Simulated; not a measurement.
# Y4Si4Cl: the cost of one run

Method: DFT PBE+D3(BJ), scalar-relativistic, plane waves, PAW.

8 further runs of the same task are left out: 8 set aside as unsound or not needed.

## 1. The starting structure

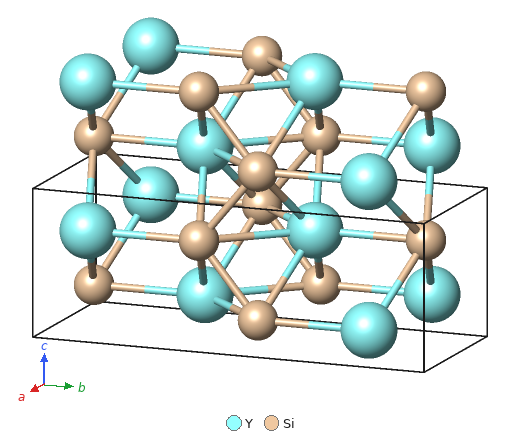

Start, viewed slightly off an axis; yttrium teal, silicon light orange. 1×1×2 cells are drawn. The cell drawn here is the conventional one.

Coordinates:

```cif
data_structure
_symmetry_space_group_name_H-M 'P 1'
_symmetry_Int_Tables_number 1
_cell_length_a 5.7019
_cell_length_b 5.7019
_cell_length_c 3.8337
_cell_angle_alpha 90.000
_cell_angle_beta 90.000
_cell_angle_gamma 135.841
_cell_volume 86.83
loop_
_atom_site_label
_atom_site_type_symbol
_atom_site_fract_x
_atom_site_fract_y
_atom_site_fract_z
_atom_site_occupancy
Y1 Y 0.14063 0.85937 0.25000 1
Y2 Y 0.85937 0.14063 0.75000 1
Si1 Si 0.42448 0.57552 0.25000 1
Si2 Si 0.57552 0.42448 0.75000 1
```

The structure comes from the Materials Project (structure only).

## 6. The grid

Atoms count from 1 in the order of the input.

Cl is moved over the surface cell at a fixed height above a rigid substrate; the origin of the map has the adsorbate above Y8; the height is held at 2.50 Å.

- position of Cl9 along the first surface vector, from above Y8: 6 values from 0.000 to 0.833, periodic
- position of Cl9 along the second surface vector, from above Y8: 6 values from 0.000 to 0.833, periodic

Nothing else is relaxed. Points are written as (first, second).

The two vectors of the plane (Å): (3.800, 0.000, 0.000); (0.000, 4.234, 0.000).

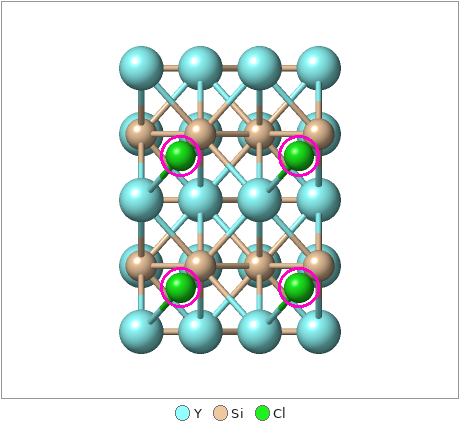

The geometry at (2/6, 2/6) of the map's two axes. Rings mark the moved atoms.

(The set-up runs are not shown.)

## 7. Point (0/6, 0/6) of the map's two axes

File input.yaml:

```yaml
crystal:
  lattice:
    - [3.7995284511, 0.0, 0.0]
    - [0.0, 4.2343520178, 0.0]
    - [0.0, 0.0, 25.4128124231]
  atoms:
    - { symbol: "Y", position: [0.75, 0.5, 0.1574009178] }
    - { symbol: Si, position: [0.25, 0.0, 0.1838906567] }
    - { symbol: Si, position: [0.75, 0.0, 0.246569769] }
    - { symbol: "Y", position: [0.25, 0.5, 0.2730595079] }
    - { symbol: "Y", position: [0.75, 0.0, 0.363499076] }
    - { symbol: Si, position: [0.25, 0.5, 0.3896689336] }
    - { symbol: Si, position: [0.75, 0.5, 0.4528363677] }
    - { symbol: "Y", position: [0.25, 0.0, 0.4766419482] }
    - { symbol: Cl, position: [0.25, 0.0, 0.5750175219] }
basis:
  ecutwfc: 420
kpoints:
  mp_grid: { grid: [7, 6, 1] }
hamiltonian:
  xc: pbe
  dispersion: d3bj
scf:
  occupations: { method: gaussian, width: 0.1 }
output:
  forces: true
  eigenvalues: true
efield:
  axis: 3
  dipole_correction: true
  ramp_width: 0.04
```

On the command line:

```bash
dft run input.yaml --threads 1 --pin off --max-ram 3072MiB --backend cpu --events-out ev --progress --plain --runs-dir out
```

**Question.** How long does this run take on 1 thread of Arm Neoverse V2, shared host, and how much memory does it need?

About 34 s, with a peak of 0.6 GiB.
